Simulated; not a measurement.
# Which transitions make the dielectric constant of Cs₂CdCl₄?

Cs₂CdCl₄, tetragonal, space group I4/mmm (No. 139), with a = 5.260 Å and c = 16.880 Å. The response was computed with PBE and spin–orbit coupling, for independent particles, on a mesh of 6 × 6 × 6 k-points, with Gaussian lines of 0.25 eV full width. The field points across the optic axis.

By the Kramers–Kronig relation, ε₂ at all energies fixes ε₁ at zero, which with the ions held still is ε∞.

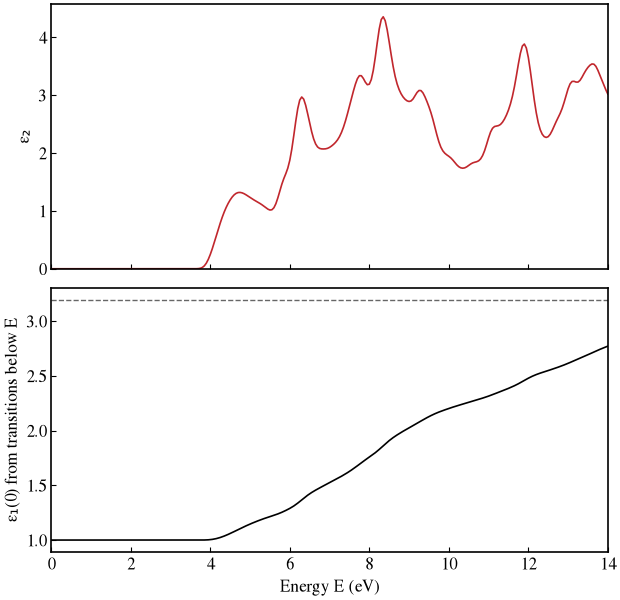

The lower curve adds up the transitions by ε₁(0) = 1 + (2/π) ∫ ε₂(E)/E dE, from zero to the energy on the axis. The dashed line marks where the run's own curve of ε₁ starts, 3.20. Half of what exceeds 1 is reached at 9.4 eV; transitions above 12 eV add 0.72. The integral ends at 2.77; the missing 0.43 belongs to transitions beyond the plot. Weighted with E instead of 1/E, the same integral counts electrons: up to 14 eV it comes to 25.3 electrons for each Cs₂CdCl₄.

Local fields, left out here, as a rule lower ε∞. The attraction between electron and hole is left out; it would move strength to lower energies. PBE as a rule gives too small a gap, and with it too large a dielectric constant.

Run time: 12 min on 4 threads of Intel Xeon Platinum 8488C (Sapphire Rapids), shared host (SCF and optical response, PBE, spin-orbit, Cs2CdCl4, 7 atoms, k-mesh 6×6×6, cutoff 420 eV, dense mesh 6×6×6).
